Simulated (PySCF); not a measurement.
# C8H6FN: NMR shifts and electronic excitations in gas and solvents

Aim: compute the NMR shifts and electronic excitations of C8H6FN (`N#CCc1cccc(F)c1`), and see what a dielectric continuum does where one was used.

The runs use PySCF 2.14.0, with density-fitted response routines of our own; the level of theory stands in each step. All values are computed, except where a source is named. Atoms are numbered from 0 throughout.

**What was measured.**

G. Saielli, R. Bini, A. Bagno, Computational 19F NMR. 2. Organic compounds, RSC Adv. 2014, ESI (exp. from Berger-Braun-Kalinowski 1994 and Everett 1995) reports: 19F shift of F8 against CFCl3 (phase not stated) -112.2 ppm.

The runs below are set against these values where they give the same quantity.

**1. The starting structure**

16 atoms, charge 0, multiplicity 1; geometry from: GFN2-xTB. The atoms were then displaced at random by about 0.01 Å, so the start is not that level's minimum.

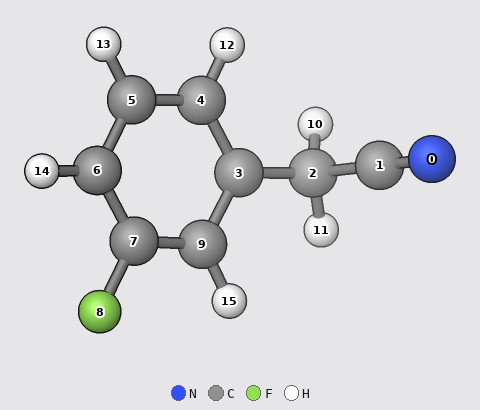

As it starts; nitrogen blue, carbon grey, fluorine green, hydrogen white, atoms numbered.

**2. Geometry optimisation at PBE0-D3(BJ)/def2-SVP**

The job: settings as JSON, then the geometry in Å.

```
{"job": {"xc": "PBE0", "basis": "def2-SVP", "d3": "d3bj", "grid": 1, "shake": 0.01, "kind": "geom"}, "charge": 0, "multiplicity": 1}
N      3.122360     1.800590    -0.526590
C      2.612700     0.808610    -0.321020
C      1.964040    -0.459900    -0.062910
C      0.521990    -0.260240    -0.000460
C     -0.268050    -0.282190    -1.174160
C     -1.637250    -0.067500    -1.120240
C     -2.260270     0.146950     0.091020
C     -1.489140     0.171400     1.236930
F     -2.109990     0.386120     2.447190
C     -0.139610    -0.036500     1.230060
H      2.246080    -1.152760    -0.847310
H      2.371560    -0.842310     0.901330
H      0.192310    -0.433790    -2.122970
H     -2.225700    -0.083440    -2.023290
H     -3.338820     0.297010     0.151030
H      0.418740     0.005590     2.152120
```

On the command line:

```
$ OMP_NUM_THREADS=1 python probes_run.py task.json out
```

The driver reads the jobs from task.json and runs them one after another.

Log:

```text
step   0  E = -462.18169867  max force = 0.056962
step   1  E = -462.18828844  max force = 0.008947
step   2  E = -462.18953238  max force = 0.003544
step   3  E = -462.18957729  max force = 0.002265
step   4  E = -462.18958159  max force = 0.001870
step   5  E = -462.18960993  max force = 0.000276
step   6  E = -462.18960982  max force = 0.000419
optimisation converged
```

Wall time 2.6 min (1 thread of Arm Neoverse N1, shared host); peak memory 0.7 GiB.

Step by step:

```tsv
step	energy from step 0 (eV)	largest force component (eV/Å)
0	0.0000	2.9291
1	-0.1793	0.4601
2	-0.2132	0.1822
3	-0.2144	0.1165
4	-0.2145	0.0962
5	-0.2153	0.0142
6	-0.2153	0.0215
```

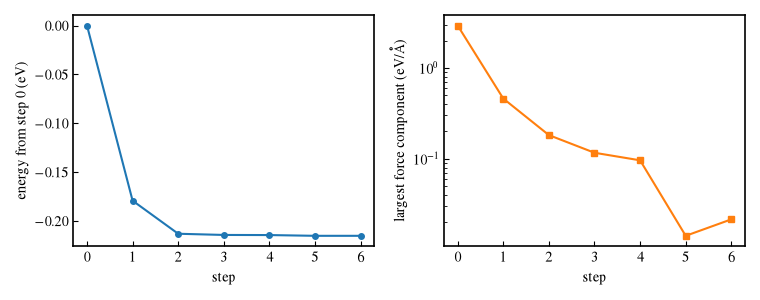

Energy and force, step by step.

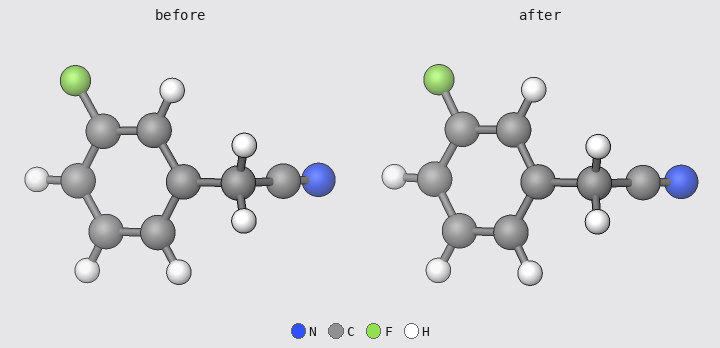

Before and after, at one scale.

Close pairs (by a distance rule), those that changed most:

```tsv
bond	before (Å)	after (Å)	change (Å)
C2–C3	1.457	1.513	+0.056
C7–F8	1.377	1.330	-0.047
C4–H12	1.065	1.093	+0.027
C7–C9	1.365	1.389	+0.024
N0–C1	1.134	1.157	+0.023
C3–C9	1.415	1.396	-0.019
C3–C4	1.415	1.397	-0.018
C2–H10	1.084	1.101	+0.017
```

The final coordinates are the input of the step that follows.

```tsv
at the end point	value
point group (found at 0.08 Å tolerance)	C1
rotational constants (GHz, main isotopes)	2.553, 0.828, 0.695
dipole moment (D)	3.77
```

**3. NMR shieldings: PBE0/pcSseg-1 in acetone**

The job: settings as JSON, then the geometry in Å.

```
{"job": {"kind": "nmr", "xc": "PBE0", "basis": "pcSseg-1", "solvent": "acetone", "pop": true}, "charge": 0, "multiplicity": 1}
N      3.312239     1.678669    -0.564818
C      2.719167     0.709854    -0.345551
C      1.962641    -0.508080    -0.066017
C      0.470190    -0.264907    -0.002261
C     -0.318588    -0.389031    -1.148736
C     -1.689525    -0.146159    -1.087315
C     -2.290710     0.223621     0.113126
C     -1.491715     0.345784     1.243610
F     -2.053691     0.693160     2.398224
C     -0.123189     0.109206     1.205037
H      2.199185    -1.244905    -0.849534
H      2.328985    -0.926286     0.884771
H      0.142677    -0.676816    -2.096356
H     -2.300436    -0.247080    -1.987049
H     -3.362009     0.416904     0.188882
H      0.461375     0.221847     2.120551
```

With the program's defaults for keys left out, this is: GIAO PBE0/pcSseg-1 NMR shielding, non-relativistic, IEF-PCM acetone.

Log:

```text
coarse grid: 14560 points
cycle   1  E = -462.3390620777  dE =  1.656e+00  |g| = 5.793e-01  |ddm| = 3.974e+00
cycle   2  E = -462.2268417099  dE =  1.122e-01  |g| = 9.474e-01  |ddm| = 1.177e+00
cycle   3  E = -462.4039240206  dE = -1.771e-01  |g| = 1.712e-01  |ddm| = 7.070e-01
cycle   4  E = -462.4097092859  dE = -5.785e-03  |g| = 5.476e-02  |ddm| = 1.393e-01
cycle   5  E = -462.4102537288  dE = -5.444e-04  |g| = 1.724e-02  |ddm| = 4.441e-02
cycle   6  E = -462.4103238342  dE = -7.011e-05  |g| = 3.737e-03  |ddm| = 1.683e-02
cycle   7  E = -462.4103269238  dE = -3.090e-06  |g| = 1.277e-03  |ddm| = 3.994e-03
final grid: 144496 points
cycle   8  E = -462.4750136274  dE = -4.006e-05  |g| = 6.538e-03  |ddm| = 4.451e-02
cycle   9  E = -462.4750118072  dE =  1.820e-06  |g| = 7.683e-03  |ddm| = 1.302e-02
cycle  10  E = -462.4750241588  dE = -1.235e-05  |g| = 1.263e-03  |ddm| = 6.970e-03
cycle  11  E = -462.4750244218  dE = -2.630e-07  |g| = 1.868e-04  |ddm| = 1.093e-03
cycle  12  E = -462.4750244249  dE = -3.109e-09  |g| = 1.417e-04  |ddm| = 2.322e-04
cycle  13  E = -462.4750244291  dE = -4.196e-09  |g| = 3.739e-05  |ddm| = 1.179e-04
cycle  14  E = -462.4750244293  dE = -2.611e-10  |g| = 1.280e-05  |ddm| = 2.948e-05
converged SCF energy = -462.4750244293

GIAO shielding tensors (ppm)
atom      isotropic    diamagn.    paramagn.     s11        s22        s33       span
  0 N      -18.563     340.723    -359.286   -175.921   -172.066    292.298    468.219
  1 C       56.165     259.339    -203.175    -62.290    -60.816    291.599    353.889
  2 C      160.516     245.316     -84.800    150.749    152.754    178.046     27.297
  3 C       45.276     261.841    -216.566    -57.771     28.208    165.390    223.161
  4 C       52.696     251.726    -199.030    -50.191     41.540    166.739    216.930
  5 C       47.112     255.569    -208.457    -60.036     27.132    174.240    234.276
  6 C       63.047     256.877    -193.829    -22.592     43.367    168.367    190.959
  7 C       14.001     254.669    -240.668    -76.467     32.323     86.146    162.613
  8 F      292.910     477.968    -185.059    221.273    291.564    365.893    144.620
  9 C       61.728     253.291    -191.563    -20.195     48.099    157.281    177.476
 10 H       27.522      26.755       0.767     23.195     26.463     32.908      9.713
 11 H       27.546      26.590       0.956     23.293     26.600     32.745      9.452
 12 H       23.748      32.285      -8.536     19.975     23.380     27.890      7.915
 13 H       23.461      29.844      -6.382     19.947     24.412     26.026      6.079
 14 H       23.822      28.851      -5.029     20.262     24.650     26.553      6.291
 15 H       23.832      31.450      -7.618     19.768     23.375     28.354      8.586
```

Wall time 55 s (1 thread of Arm Neoverse N1, shared host); peak memory 1 GiB.

The references, computed at this level on geometries of the same kind, shield at (ppm): 1H TMS 31.24, 13C TMS 185.4, 19F CFCl3 180.4, 15N NH3 268.4. Their shielding less the atom's gives the shift. The references are single molecules in the same continuum, so shifts against H2O, NH3, PH3, H3PO4 or CFCl3 are not on the usual liquid scales and can be off by tens of ppm. Atoms listed in one row are averaged.

```tsv
atoms	environment	σ (ppm)	δ (ppm)	measured
C7	aromatic carbon bearing fluorine	14.0	171.4	–
C3	substituted aromatic carbon	45.3	140.2	–
C5	aromatic CH	47.1	138.3	–
C4	aromatic CH	52.7	132.7	–
C1	nitrile carbon	56.2	129.3	–
C9	aromatic CH	61.7	123.7	–
C6	aromatic CH	63.0	122.4	–
C2	sp3 CH2 on an aromatic ring	160.5	24.9	–
H13	hydrogen on an aromatic CH	23.46	7.78	–
H12	hydrogen on an aromatic CH	23.75	7.49	–
H14	hydrogen on an aromatic CH	23.82	7.42	–
H15	hydrogen on an aromatic CH	23.83	7.41	–
H10, H11	hydrogen on an sp3 CH2 on an aromatic ring	27.53	3.71	–
N0	nitrile nitrogen	-18.6	287.0	–
F8	aryl fluorine	292.9	-112.5	-112.2
```

Measured data from: G. Saielli, R. Bini, A. Bagno, Computational 19F NMR. 2. Organic compounds, RSC Adv. 2014, ESI (exp. from Berger-Braun-Kalinowski 1994 and Everett 1995), against CFCl3.

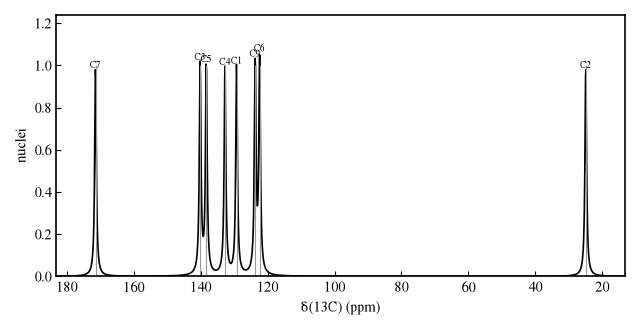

13C lines at the computed shifts, without couplings. Lines are broadened to a width of 0.59 ppm (Lorentzian).

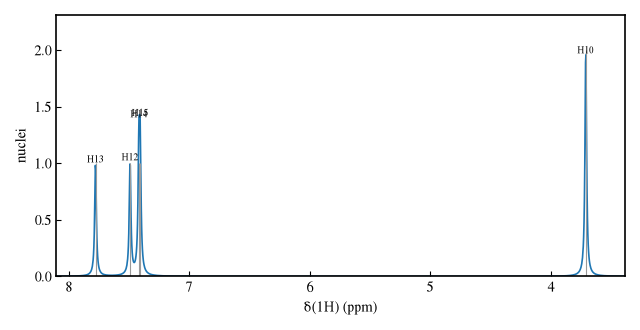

1H lines at the computed shifts, without couplings. Lines are broadened to a width of 0.02 ppm (Lorentzian).

The run also stored atomic charges by several schemes (e):

```tsv
atoms	Mulliken	IAO	Hirshfeld	ESP fit
N0	-0.33	-0.32	-0.29	-0.59
C1	0.11	0.18	0.10	0.55
C2	-0.09	-0.30	-0.03	-0.61
C3	-0.32	0.01	0.01	0.43
C4	-0.01	-0.17	-0.05	-0.42
C5	-0.08	-0.14	-0.04	-0.04
C6	-0.15	-0.20	-0.07	-0.40
C7	0.32	0.29	0.08	0.47
F8	-0.28	-0.27	-0.09	-0.22
C9	-0.06	-0.20	-0.07	-0.52
```

ESP fit charges:

N0 -0.59; C1 0.55; C2 -0.61; C3 0.43; C4 -0.42; C5 -0.04; C6 -0.40; C7 0.47; F8 -0.22; C9 -0.52; H10 0.24; H11 0.24; H12 0.22; H13 0.17; H14 0.22; H15 0.25

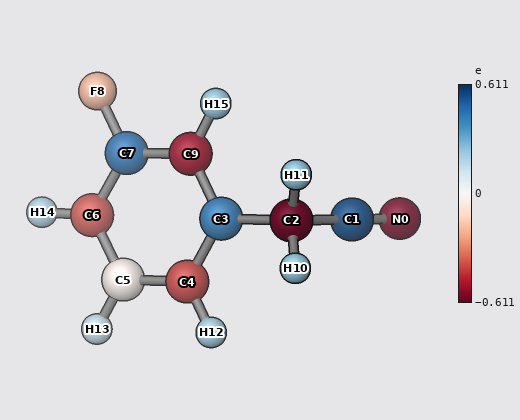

ESP fit charges, as colours on the atoms.

Mayer bond orders: N0–C1 3.06, C1–C2 0.99, C2–C3 1.05, C3–C4 1.40, C4–C5 1.44, C5–C6 1.41, C6–C7 1.42, C7–F8 0.88, C7–C9 1.43, C9–C3 1.36.

Ring of atoms C3, C4, C5, C6, C7, C9: NICS(0) -10.2, NICS(1) -11.4, NICS(1)zz -27.6 ppm (means of both faces).

**4. NMR shieldings: PBE0/pcSseg-1 in acetonitrile**

The job, as its differences from that of step 3:

```diff
@@ -1,2 +1,2 @@
-{"job": {"kind": "nmr", "xc": "PBE0", "basis": "pcSseg-1", "solvent": "acetone", "pop": true}, "charge": 0, "multiplicity": 1}
+{"job": {"kind": "nmr", "xc": "PBE0", "basis": "pcSseg-1", "solvent": "acetonitrile", "pop": false}, "charge": 0, "multiplicity": 1}
 N      3.312239     1.678669    -0.564818
```

With the program's defaults for keys left out, this is: GIAO PBE0/pcSseg-1 NMR shielding, non-relativistic, IEF-PCM acetonitrile.

Log:

```text
coarse grid: 14560 points
cycle   1  E = -462.3398523097  dE =  1.655e+00  |g| = 5.785e-01  |ddm| = 3.974e+00
cycle   2  E = -462.2292880211  dE =  1.106e-01  |g| = 9.429e-01  |ddm| = 1.172e+00
cycle   3  E = -462.4045189339  dE = -1.752e-01  |g| = 1.700e-01  |ddm| = 7.026e-01
cycle   4  E = -462.4102184485  dE = -5.700e-03  |g| = 5.454e-02  |ddm| = 1.383e-01
cycle   5  E = -462.4107590870  dE = -5.406e-04  |g| = 1.708e-02  |ddm| = 4.401e-02
cycle   6  E = -462.4108277612  dE = -6.867e-05  |g| = 3.692e-03  |ddm| = 1.660e-02
cycle   7  E = -462.4108307703  dE = -3.009e-06  |g| = 1.265e-03  |ddm| = 3.932e-03
final grid: 144496 points
cycle   8  E = -462.4755145162  dE = -4.006e-05  |g| = 6.546e-03  |ddm| = 4.453e-02
cycle   9  E = -462.4755127277  dE =  1.789e-06  |g| = 7.688e-03  |ddm| = 1.300e-02
cycle  10  E = -462.4755250654  dE = -1.234e-05  |g| = 1.262e-03  |ddm| = 6.956e-03
cycle  11  E = -462.4755253273  dE = -2.619e-07  |g| = 1.880e-04  |ddm| = 1.091e-03
cycle  12  E = -462.4755253304  dE = -3.049e-09  |g| = 1.443e-04  |ddm| = 2.325e-04
cycle  13  E = -462.4755253347  dE = -4.344e-09  |g| = 3.680e-05  |ddm| = 1.182e-04
cycle  14  E = -462.4755253350  dE = -2.532e-10  |g| = 1.253e-05  |ddm| = 2.924e-05
converged SCF energy = -462.4755253350

GIAO shielding tensors (ppm)
atom      isotropic    diamagn.    paramagn.     s11        s22        s33       span
  0 N      -17.746     340.801    -358.547   -174.724   -170.994    292.479    467.204
  1 C       55.926     259.341    -203.414    -62.595    -61.171    291.546    354.141
  2 C      160.547     245.325     -84.778    150.729    152.865    178.048     27.320
  3 C       45.237     261.838    -216.601    -57.809     28.148    165.372    223.181
  4 C       52.622     251.703    -199.081    -50.273     41.313    166.826    217.099
  5 C       47.094     255.568    -208.474    -60.038     27.035    174.285    234.322
  6 C       63.053     256.869    -193.816    -22.563     43.321    168.402    190.965
  7 C       14.023     254.714    -240.691    -76.466     32.435     86.099    162.566
  8 F      293.153     477.994    -184.841    221.677    291.818    365.964    144.287
  9 C       61.700     253.265    -191.565    -20.202     47.960    157.342    177.544
 10 H       27.501      26.725       0.776     23.169     26.436     32.899      9.730
 11 H       27.526      26.560       0.966     23.267     26.575     32.735      9.468
 12 H       23.733      32.276      -8.542     19.955     23.368     27.876      7.920
 13 H       23.452      29.840      -6.389     19.934     24.407     26.014      6.080
 14 H       23.814      28.850      -5.036     20.251     24.646     26.545      6.294
 15 H       23.819      31.441      -7.622     19.749     23.369     28.340      8.591
```

It took 51 s on 1 thread of Arm Neoverse N1, shared host; peak memory 1.1 GiB.

Key values: δ C7 171.4, C3 140.2, C5 138.4, C4 132.8, H13 7.79, H12 7.51 ppm.

**5. NMR shieldings: PBE0/pcSseg-1 in chloroform**

The job, as its differences from that of step 4:

```diff
@@ -1,2 +1,2 @@
-{"job": {"kind": "nmr", "xc": "PBE0", "basis": "pcSseg-1", "solvent": "acetonitrile", "pop": false}, "charge": 0, "multiplicity": 1}
+{"job": {"kind": "nmr", "xc": "PBE0", "basis": "pcSseg-1", "solvent": "chloroform", "pop": false}, "charge": 0, "multiplicity": 1}
 N      3.312239     1.678669    -0.564818
```

Level: GIAO PBE0/pcSseg-1 NMR shielding, non-relativistic, IEF-PCM chloroform.

Log:

```text
coarse grid: 14560 points
cycle   1  E = -462.3333465260  dE =  1.661e+00  |g| = 5.853e-01  |ddm| = 3.975e+00
cycle   2  E = -462.2083756632  dE =  1.250e-01  |g| = 9.813e-01  |ddm| = 1.217e+00
cycle   3  E = -462.3997389034  dE = -1.914e-01  |g| = 1.806e-01  |ddm| = 7.416e-01
cycle   4  E = -462.4061861981  dE = -6.447e-03  |g| = 5.636e-02  |ddm| = 1.469e-01
cycle   5  E = -462.4067592413  dE = -5.730e-04  |g| = 1.850e-02  |ddm| = 4.768e-02
cycle   6  E = -462.4068413560  dE = -8.211e-05  |g| = 4.084e-03  |ddm| = 1.866e-02
cycle   7  E = -462.4068451029  dE = -3.747e-06  |g| = 1.382e-03  |ddm| = 4.521e-03
final grid: 144496 points
cycle   8  E = -462.4715517621  dE = -3.998e-05  |g| = 6.475e-03  |ddm| = 4.435e-02
cycle   9  E = -462.4715496787  dE =  2.083e-06  |g| = 7.657e-03  |ddm| = 1.317e-02
cycle  10  E = -462.4715621529  dE = -1.247e-05  |g| = 1.280e-03  |ddm| = 7.072e-03
cycle  11  E = -462.4715624295  dE = -2.766e-07  |g| = 1.919e-04  |ddm| = 1.118e-03
cycle  12  E = -462.4715624335  dE = -3.953e-09  |g| = 1.379e-04  |ddm| = 2.490e-04
cycle  13  E = -462.4715624375  dE = -4.029e-09  |g| = 4.014e-05  |ddm| = 1.231e-04
cycle  14  E = -462.4715624378  dE = -2.959e-10  |g| = 1.502e-05  |ddm| = 3.178e-05
converged SCF energy = -462.4715624378

GIAO shielding tensors (ppm)
atom      isotropic    diamagn.    paramagn.     s11        s22        s33       span
  0 N      -24.330     340.166    -364.495   -184.329   -179.669    291.009    475.337
  1 C       57.817     259.339    -201.522    -60.165    -58.342    291.957    352.121
  2 C      160.288     245.240     -84.952    150.824    152.018    178.020     27.196
  3 C       45.482     261.849    -216.368    -57.543     28.469    165.518    223.061
  4 C       53.194     251.868    -198.674    -49.620     43.037    166.164    215.785
  5 C       47.248     255.577    -208.329    -60.007     27.830    173.922    233.929
  6 C       63.034     256.931    -193.897    -22.754     43.745    168.111    190.865
  7 C       13.856     254.370    -240.514    -76.458     31.542     86.484    162.942
  8 F      291.132     477.784    -186.652    218.343    289.697    365.355    147.012
  9 C       61.910     253.456    -191.546    -20.151     49.018    156.864    177.015
 10 H       27.660      26.955       0.705     23.369     26.640     32.969      9.600
 11 H       27.681      26.791       0.890     23.467     26.767     32.809      9.342
 12 H       23.850      32.344      -8.494     20.107     23.456     27.987      7.880
 13 H       23.530      29.869      -6.339     20.037     24.447     26.107      6.070
 14 H       23.878      28.867      -4.989     20.339     24.686     26.607      6.268
 15 H       23.919      31.513      -7.594     19.893     23.419     28.445      8.551
```

Run time: 51 s. Hardware: 1 thread of Arm Neoverse N1, shared host; peak memory 1.1 GiB.

In short: δ C7 171.3, C3 139.7, C5 137.9, C4 132.0, H13 7.72, H12 7.40 ppm.

**6. Shielding tensors: WP04/pcSseg-1 in chloroform**

The job, as its differences from that of step 5:

```diff
@@ -1,2 +1,2 @@
-{"job": {"kind": "nmr", "xc": "PBE0", "basis": "pcSseg-1", "solvent": "chloroform", "pop": false}, "charge": 0, "multiplicity": 1}
+{"job": {"kind": "nmr", "xc": "WP04", "basis": "pcSseg-1", "solvent": "chloroform", "pop": false}, "charge": 0, "multiplicity": 1}
 N      3.312239     1.678669    -0.564818
```

Level: GIAO WP04/pcSseg-1 NMR shielding, non-relativistic, IEF-PCM chloroform.

Log:

```text
coarse grid: 14560 points
cycle   1  E = -473.1095543884  dE =  1.479e+00  |g| = 9.417e-01  |ddm| = 4.112e+00
cycle   2  E = -472.7594282599  dE =  3.501e-01  |g| = 1.598e+00  |ddm| = 1.968e+00
cycle   3  E = -473.2373763363  dE = -4.779e-01  |g| = 4.331e-01  |ddm| = 1.332e+00
cycle   4  E = -473.2787941898  dE = -4.142e-02  |g| = 8.963e-02  |ddm| = 3.009e-01
cycle   5  E = -473.2799489252  dE = -1.155e-03  |g| = 4.087e-02  |ddm| = 8.481e-02
cycle   6  E = -473.2803160954  dE = -3.672e-04  |g| = 1.002e-02  |ddm| = 3.867e-02
cycle   7  E = -473.2803406029  dE = -2.451e-05  |g| = 3.267e-03  |ddm| = 1.124e-02
cycle   8  E = -473.2803433100  dE = -2.707e-06  |g| = 6.848e-04  |ddm| = 3.433e-03
final grid: 144496 points
cycle   9  E = -473.3766824627  dE = -6.287e-05  |g| = 8.213e-03  |ddm| = 5.575e-02
cycle  10  E = -473.3766700327  dE =  1.243e-05  |g| = 1.167e-02  |ddm| = 1.780e-02
cycle  11  E = -473.3766975918  dE = -2.756e-05  |g| = 2.326e-03  |ddm| = 1.089e-02
cycle  12  E = -473.3766985225  dE = -9.307e-07  |g| = 8.559e-04  |ddm| = 1.930e-03
cycle  13  E = -473.3766986692  dE = -1.467e-07  |g| = 2.051e-04  |ddm| = 6.073e-04
cycle  14  E = -473.3766986770  dE = -7.817e-09  |g| = 5.248e-05  |ddm| = 1.608e-04
cycle  15  E = -473.3766986775  dE = -5.092e-10  |g| = 2.657e-05  |ddm| = 6.071e-05
converged SCF energy = -473.3766986775

GIAO shielding tensors (ppm)
atom      isotropic    diamagn.    paramagn.     s11        s22        s33       span
  0 N      -27.576     340.463    -368.039   -190.984   -185.725    293.982    484.966
  1 C       50.149     261.118    -210.969    -70.921    -69.490    290.858    361.778
  2 C      146.749     247.524    -100.775    136.451    140.415    163.382     26.931
  3 C       33.405     262.548    -229.143    -68.539     17.759    150.995    219.534
  4 C       40.452     253.642    -213.190    -63.212     30.224    154.344    217.556
  5 C       36.110     256.385    -220.275    -71.276     18.600    161.006    232.282
  6 C       50.373     257.356    -206.984    -35.413     30.658    155.873    191.286
  7 C        0.940     256.750    -255.810    -87.103     18.008     71.914    159.016
  8 F      295.809     481.725    -185.916    224.209    302.587    360.632    136.423
  9 C       49.284     255.373    -206.089    -33.289     35.019    146.123    179.413
 10 H       28.005      27.208       0.798     24.034     27.124     32.857      8.823
 11 H       28.022      27.075       0.947     24.128     27.231     32.708      8.581
 12 H       24.408      33.370      -8.961     20.769     23.810     28.646      7.878
 13 H       24.153      30.269      -6.116     20.792     24.784     26.884      6.093
 14 H       24.432      28.902      -4.470     20.951     24.980     27.363      6.412
 15 H       24.476      32.557      -8.081     20.525     23.803     29.100      8.575
```

Run time: 54 s. Hardware: 1 thread of Arm Neoverse N1, shared host; peak memory 1.1 GiB.

In short: δ C7 172.2, C3 139.7, C5 137.0, C4 132.7, H13 7.39, H12 7.14 ppm.

(Part 1 of 2 ends here.)
